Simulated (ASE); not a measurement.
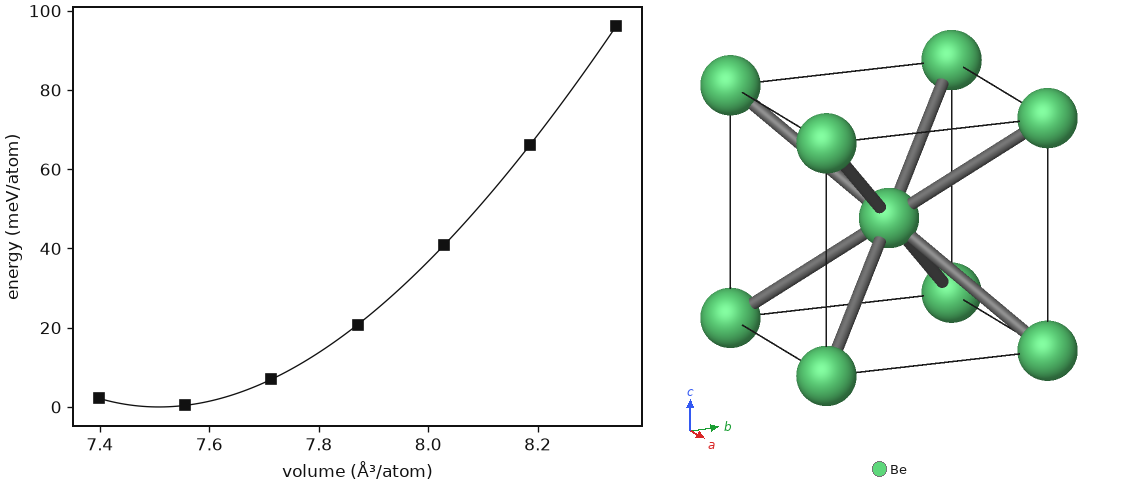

The picture above shows the energy against volume for Be, space group Im-3m (No. 229). The conventional cell is drawn beside the plot.

Cell as given: a = 2.170 Å, b = 2.170 Å, c = 2.170 Å, α = 109.47°, β = 109.47°, γ = 109.47°; 1 atom.

Method: interatomic potential or force field; energies at scaled volumes of the given cell, shape and fractions fixed unless a setting frees them, counted from the fit's minimum, third-order Birch-Murnaghan fit (ASE ASE 3.29.0).

```json
{"setting": "method", "value": "Morse"}
{"setting": "potentials", "value": "Morse"}
```

What equilibrium volume and bulk modulus follow from the curve?

A third-order Birch–Murnaghan fit gives V0 = 7.51 Å³/atom, B0 = 422 GPa and B′ = 5.9.

Note: pair parameters drawn not fitted; the method fails on this cell.

Cost: the ASE run behind this took 1.3 s of wall time on one thread of Arm Neoverse N1. The host was shared with other jobs.
